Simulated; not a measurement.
**Run report: C$_{2}$H$_{9}$AlSi, single-point calculation**

- system: C$_{2}$H$_{9}$AlSi
- method: RKS BLYP-D4/def2-TZVPP

The geometry comes from this level: PBE0-D4/def2-TZVP.

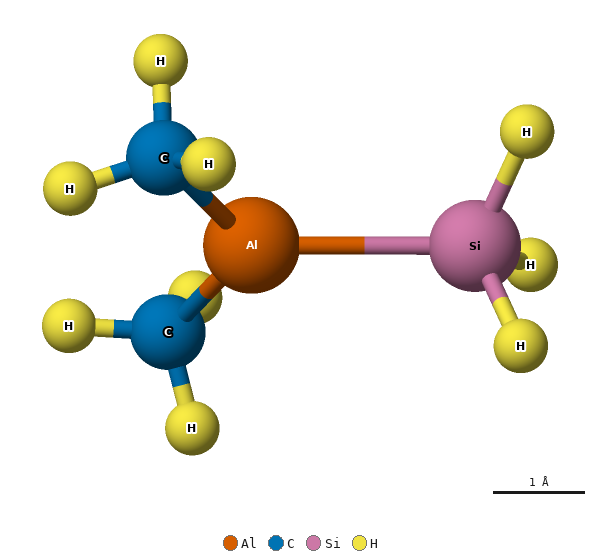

Figure 1. The structure (ball-and-stick view, seen at a tilt). Sticks mark near contacts.

Key numbers:

- outcome: converged
- total energy: −16695.7352 eV
- mean-field energy: −16695.2519 eV
- dispersion energy: −0.4833 eV
- SCF solution under orbital rotations: stable
- hardware: 8 threads of Arm Neoverse V2, 23 GiB of memory available, shared host
- wall time: 1.1 s (CPU time 6.9 s)
- peak memory: 0.68 GiB

Input:
```yaml
crystal:
  periodic: [false, false, false]
  atoms:
    - {symbol: Al, position_ang: [-0.471491, -0.248135, -0.019669]}
    - {symbol: C, position_ang: [-1.526832, 1.329293, 0.452553]}
    - {symbol: C, position_ang: [-0.433797, -1.847980, 1.104615]}
    - {symbol: Si, position_ang: [0.851801, -0.221342, -2.100961]}
    - {symbol: H, position_ang: [-2.475067, 1.315234, -0.099364]}
    - {symbol: H, position_ang: [-1.026054, 2.262143, 0.178204]}
    - {symbol: H, position_ang: [-1.774393, 1.370042, 1.516677]}
    - {symbol: H, position_ang: [-1.055747, -1.760492, 1.998961]}
    - {symbol: H, position_ang: [-0.769481, -2.726774, 0.543061]}
    - {symbol: H, position_ang: [0.589648, -2.069348, 1.427539]}
    - {symbol: H, position_ang: [0.216164, 0.586387, -3.183955]}
    - {symbol: H, position_ang: [2.195169, 0.390063, -1.860019]}
    - {symbol: H, position_ang: [1.105341, -1.581125, -2.662077]}
basis:
  gaussian: {orbitals: def2-TZVPP}
hamiltonian: {xc: {name: BLYP}, dispersion: d4}
```

Command:
```bash
dft run in.yaml --threads 8 --pin off --events-out ev --progress --plain --max-ram 19148MiB
```

Output:
```
Functional definition: BLYP
  name "BLYP"
  cite "Becke, Phys. Rev. A 38, 3098 (1988) doi:10.1103/PhysRevA.38.3098"
  cite "Lee, Yang & Parr, Phys. Rev. B 37, 785 (1988) doi:10.1103/PhysRevB.37.785"
  parameter beta = 0.0042
  parameter a = 0.04918
  parameter b = 0.132
  parameter c = 0.2533
  parameter d = 0.349
  exchange = b88_x(beta = beta)
  correlation = lyp_c(a = a, b = b, c = c, d = d)
1448 factors; their error is unknown
mean field evaluation 1: about -16674.1395 eV, gradient 9.6e1 eV
mean field evaluation 2: about -16633.8364 eV, gradient 1.3e2 eV
mean field evaluation 4: about -16694.9289 eV, gradient 1.1e1 eV
mean field evaluation 8: about -16695.2865 eV, gradient 3.4e-1 eV
mean field evaluation 16: about -16695.2514 eV, gradient 4.3e-4 eV
mean field -16695.25140573 eV, -613.5391727127 hartree, gradient 4.5e-5 eV, S^2 0.000000; 0 other end points of the search recorded, 0 dependent functions left out
reference -16695.25185797 eV, -613.5391893322 hartree; 24, 24 occupied and 248, 248 virtual orbitals, 1448 factors
Total energy: -16695.73515804 eV, -613.5569502822 hartree
```
